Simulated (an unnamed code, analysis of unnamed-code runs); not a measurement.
# Charge state −1 of C_P in BP (F-43m), part 2 of 2

One charge state (−1) of a substitutional impurity in BP (F-43m), run in a cell of 64 host atoms with 1 P taken out and 1 C put in.

unnamed code; plane-wave PAW DFT, r2SCAN; relaxation and single points of a defect supercell at fixed charge in a uniform background.

So far: The starting structure; Geometry, r2SCAN.

**3. Single point**

Level of this step: plane-wave PAW DFT, r2SCAN; single point of a charged defect supercell on the structure relaxed with r2SCAN (unnamed code).

The relaxed structure is kept and the sampling changed to a 2×2×2 shifted mesh. This run also reports how far each state near the gap is spread.

The sampling is now a 2×2×2 shifted mesh.

Input file qm1.point/input.yaml:

```yaml
crystal:
  checkpoint: "../qm1.relax_smeared.run"
  host: checkpoint
total_charge: -1
basis:
  ecutwfc: 500
  xc_grid: 2
hamiltonian:
  xc: r2scan
kpoints:
  mp_grid: { grid: [2, 2, 2], shift: [0.5, 0.5, 0.5] }
scf:
  occupations: { method: fermi_dirac, width: 0.01 }
  max_iter: 60
output:
  forces: true
  eigenvalues: true
  charged_corrections:
    epsilon: 9.3
    static_epsilon: 9.45
    defect_position: [0.375, 0.375, 0.375]
  eigenstates: { localisation: true }
  populations: true
  band_densities: [{ bands: [v1, v1] }, { bands: [c1, c1] }]
  write_density: true
  write_potential: true
  volumetric_format: npy
  elf: true
checkpoint:
  read: "../qm1.relax_smeared.run"
  write: "../qm1.point.run"
  compress: false
  write_wavefunctions: false
  write_every: 100000
```

Launch:

```
$ dft run input.yaml --threads 4 --pin off --max-ram 7536MiB --backend cpu --events-out ev --progress --plain --runs-dir out
```

Numbers of over 12 decimals in the logs are rounded to 6 here.

Log:

```text
[...]
Warning: the atoms were moved onto the symmetric positions of the space group found under crystal.symmetry.tolerance 1.0e-5 (fractional; [...]
Warning: checkpoint.read: the run can stay near the saved state's solution: 8 site(s) moved relative to the saved geometry (max |Δs| = 1.548e-6 fractional); [...]
crystal.checkpoint: the structure is that of <dir>, a `relax` run, at its step 5: its result, under r2scan at a charge of -1 e; 64 atoms read, 0 with a starting moment; crystal.structure_sha256 for this input is
[...]
Crystal: 64 atoms, lattice volume = 746.836 Å³
Basis set: ecut = 500 eV, 18949 PW (Γ), exchange–correlation on 144×144×144 points (8 copies of the dense FFT grid, shifted against one another)
Bands: 192, of which v1, the nominal top of the filled ones, is band 128 counted from 1 (127 counted from 0)
Symmetry: 24 space group operations
[...]
k-points: 1 of 8 (time reversal used)
[...]
SCF iter   6: F=-28814.835605 eV  HF=-28814.835605 eV  |F-HF|=1.95e-8  |Δ(HF+E_count)|=   4.43e-6  Δρ=3.19e-6  dr2=7.61e-8  dr2_τ=8.74e-9  ethr=3.91e-11  ⟨swp⟩=20.0  Hψ=1907  notcnv=0
SCF 1 converged in 6 iterations: F = -28814.835605 eV  dr2 = 7.61e-8
[...]
SCF converged after 6 iterations
Free energy (F): -28814.835605 eV
[...]
Internal energy: -28814.835605 eV  (E = F + TS)
E sigma→0 (E₀):  -28814.835605 eV
Fermi energy:    9.870436 eV
[...]
--- Forces (eV/Å), atoms counted from 1 ---
  atom   1  B      0.00573719     0.00573719    -0.00573719
  atom   2  B     -0.00026492     0.01365682    -0.01365682
  [... 5 atoms left out ...]
  atom   8  C     -0.00000000     0.00000000     0.00000000
  [... 3 atoms left out ...]
  atom  12  B      0.00747947    -0.00747947    -0.00747947
  [... 1 atom left out ...]
  atom  14  P      0.00046858    -0.00046858     0.03783826
  [... 4 atoms left out ...]
  atom  19  B      0.00747947     0.00747947     0.00747947
  [... 1 atom left out ...]
  atom  21  P      0.00046858    -0.03783826     0.00046858
  [... 1 atom left out ...]
  atom  23  P     -0.03783826     0.00046858     0.00046858
  [... 7 atoms left out ...]
  atom  31  P      0.03783826    -0.00046858     0.00046858
  [... 2 atoms left out ...]
  atom  34  B     -0.00747947     0.00747947    -0.00747947
  [... 18 atoms left out ...]
  atom  53  P     -0.00046858     0.03783826     0.00046858
  [... 3 atoms left out ...]
  atom  57  B     -0.00747947    -0.00747947     0.00747947
  [... 7 atoms left out ...]
  max |Σ_I F_I| component: 1.13e-16 eV/Å
--- Charged-cell corrections in eV (Makov–Payne, q = -1.000 e, ε = 9.300 of the electrons, 9.450 with the ions) ---
[...]
E_corr1          = +0.242104  (monopole, q²α_M/2εL)
  F Makov-Payne    = n/a  (the rows are of the electrons' constant alone; dft place-levels tells what screens the charge)
[...]
--- Band table (eV) ---
[...]
--- Löwdin populations: 64 sites ---
  site symbol       q [e]
     0      B      3.6964
     1      B      3.6938
  [... 5 atoms left out ...]
     7      C      4.3080
  [... 3 atoms left out ...]
    11      B      3.4282
  [... 1 atom left out ...]
    13      P      4.2967
  [... 4 atoms left out ...]
    18      B      3.4282
  [... 1 atom left out ...]
    20      P      4.2967
  [... 1 atom left out ...]
    22      P      4.2967
  [... 7 atoms left out ...]
    30      P      4.2967
  [... 2 atoms left out ...]
    33      B      3.4282
  [... 18 atoms left out ...]
    52      P      4.2967
  [... 3 atoms left out ...]
    56      B      3.4282
  [... 7 atoms left out ...]
  spilling = 0.008128 (of n_electrons = 256.000000)
--- Band densities, each state counted as filled ---
  window                                       electrons  max residual (eV)  cut levels
  bands: [v1, v1]                               2.000000             3.2e-9           1
  bands: [c1, c1]                               2.000000             7.5e-5           0
```

The job ended after 17 s (4 threads of Arm Neoverse V2, shared host; peak memory 1.5 GiB; 62 s of CPU time).

Under r2SCAN at a 2×2×2 shifted mesh the largest force component on this structure is 0.04 eV/Å.

States next to the filling edge at the first k-point, on the run's own zero (eigenstates.tsv). The participation number counts the atoms that a state is spread over, of 64; bands count from 0.

```csv
spin,band,energy (eV),occupation,participation,largest share on,share
both,122,7.640,2.00,35.2,C8,0.08
both,123,7.952,2.00,53.9,B25,0.03
both,124,7.968,2.00,52.8,C8,0.04
both,125,7.968,2.00,52.8,C8,0.04
both,126,8.719,2.00,62.7,C8,0.03
both,127,8.719,2.00,62.7,C8,0.03
both,128,11.019,0.00,60.9,B1,0.02
both,129,11.033,0.00,61.6,B52,0.02
both,130,11.033,0.00,61.6,B43,0.02
both,131,11.507,0.00,63.1,P16,0.02
both,132,11.521,0.00,63.0,P48,0.02
```

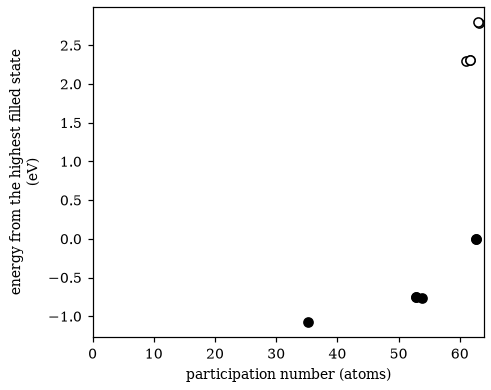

States next to the filling edge at the first k-point: energy against spread. Filled marks are occupied, open marks empty.

Under r2SCAN at the first k-point of a 2×2×2 shifted mesh, the highest filled state is spread over 63 of 64 atoms, and the lowest empty one, 2.30 eV above it, is spread over 61 of 64 atoms.

Valence electrons by atom (Löwdin), nearest atoms first, with the excess over far atoms of the same element, which can also hold differences between inequivalent host sites (the log counts sites from 0):

```
atom  distance from the centre (Å)  electrons  excess
  C8                          0.00      4.308       -
 B57                          1.72      3.428  -0.261
 B19                          1.72      3.428  -0.261
 B12                          1.72      3.428  -0.261
 B34                          1.72      3.428  -0.261
 P31                          3.15      4.297   0.035
 P21                          3.15      4.297   0.035
 P14                          3.15      4.297   0.035
```

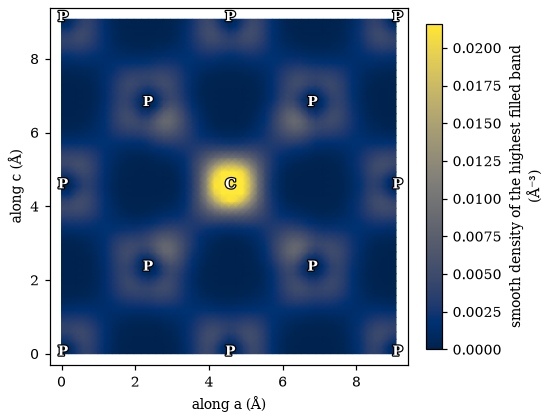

Smooth density of the highest filled band in the ac plane at fractional y = 0.375, through the centre, with atoms of P and C within 0.45 Å of it.

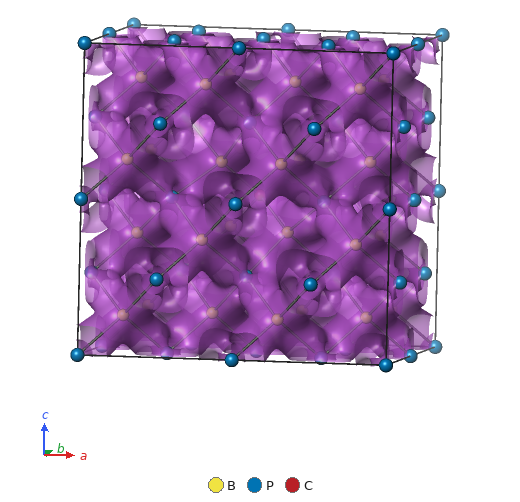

Surface of smooth density of the highest filled band = 0.0034 Å⁻³, which holds about 70 % of the integral of its size. Bonds to atoms that aren't drawn are left out.

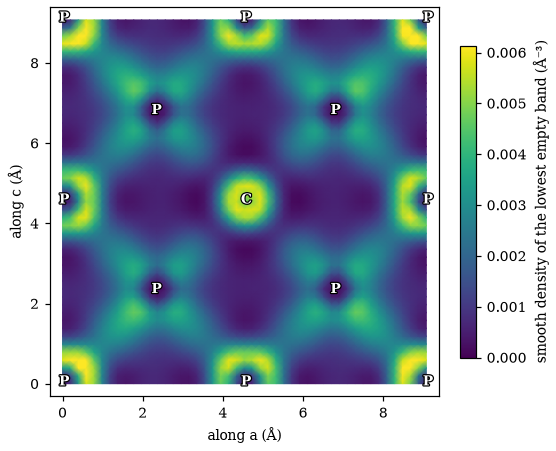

Smooth density of the lowest empty band in the ac plane at fractional y = 0.375, through the centre, with atoms of P and C within 0.45 Å of it.

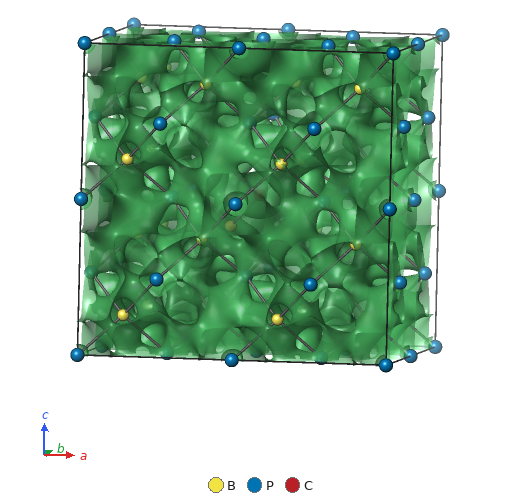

Surface of smooth density of the lowest empty band = 0.0026 Å⁻³, which holds about 70 % of the integral of its size. Bonds to atoms that aren't drawn are left out.

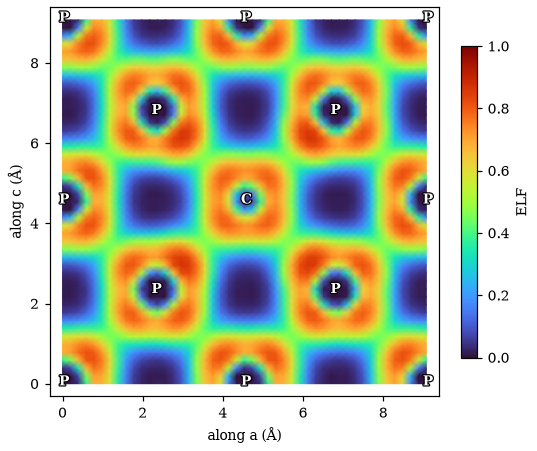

ELF in the ac plane at fractional y = 0.375, through the centre, with atoms of P and C within 0.45 Å of it. It is the smooth field of the valence electrons, not physical close to the nuclei.

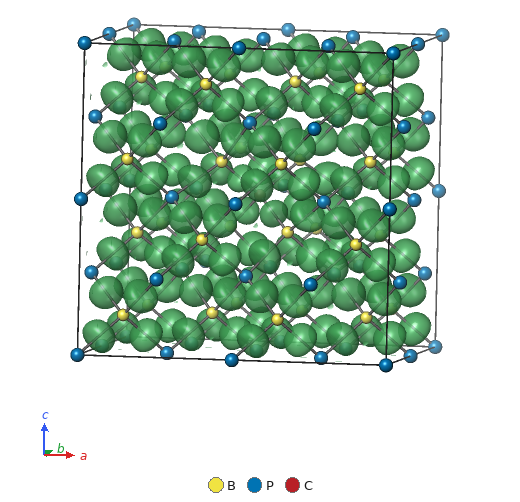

Surface of ELF = 0.85. Bonds to atoms that aren't drawn are left out.

From the caveats of place-levels on the r2SCAN run of this state at a 2×2×2 shifted mesh, each cut to its opening words:

- charge −1: how wide its charge is, is not read beside other atoms or cores, and a band state would take no correction

**4. Results**

```json
{"charge": "−1", "total moment": "none, the run has no spin polarisation", "energy gained in the first finished relaxation of this state as set up": "3.08 eV, from the randomly displaced start", "largest displacement from the ideal sites": "0.24 Å", "neighbours of C8": "B 1.72, B 1.72, B 1.72, B 1.72, P 3.16, P 3.16, P 3.16, P 3.16, P 3.16, P 3.16, P 3.16, P 3.16, P 3.16, P 3.16 Å", "move of C8 off its site": "0.00 Å", "highest filled state at the first k-point": "spread over 63 of 64 atoms", "lowest empty state at the first k-point": "2.30 eV above it, spread over 61 of 64 atoms"}
```

At charge −1 the cell relaxes by 3.08 eV from its start (a figure that depends in part on that start) in its first finished relaxation; after the last one (r2SCAN) atoms stand up to 0.24 Å from the ideal sites; at the first k-point the highest filled state is spread over 63 of 64 atoms and the lowest empty one lies 2.30 eV above it. place-levels (r2SCAN) holds charge −1 at 0 μB, and puts (0/−1) at -0.08 eV (with band filling) above the valence top, with a gap of 1.41 eV. The energy fell by 3.078 eV from the randomly displaced start; against the sites as typed, B19 ends farthest off, by 0.24 Å, once the mean shift is taken out. Against a neutral run at the same places, place-levels reads the difference in charge as wide (3.53 Å where it is widest against the cell, wide from 1.57 Å); the carrier so read can be that of either run. Keep in mind: r2SCAN makes the gap too small and tends to spread out bound carriers.

[Logs are printed without paths, hosts, clocks, repeated set-up lines and the standing remarks that a program may print on its own settings, such as how far it seeks lower states.]

[Hosts, paths, dates, database ids (printed as entryN), source tags and the programs' standing remarks are cut or masked in the printed files.]

[A defect's name tells the site on which it was built; relaxed atoms can leave that site.]

[For some hosts the program warned that the k-mesh of the response run may be too coarse for force constants and the static dielectric constant; such warnings are not shown here.]
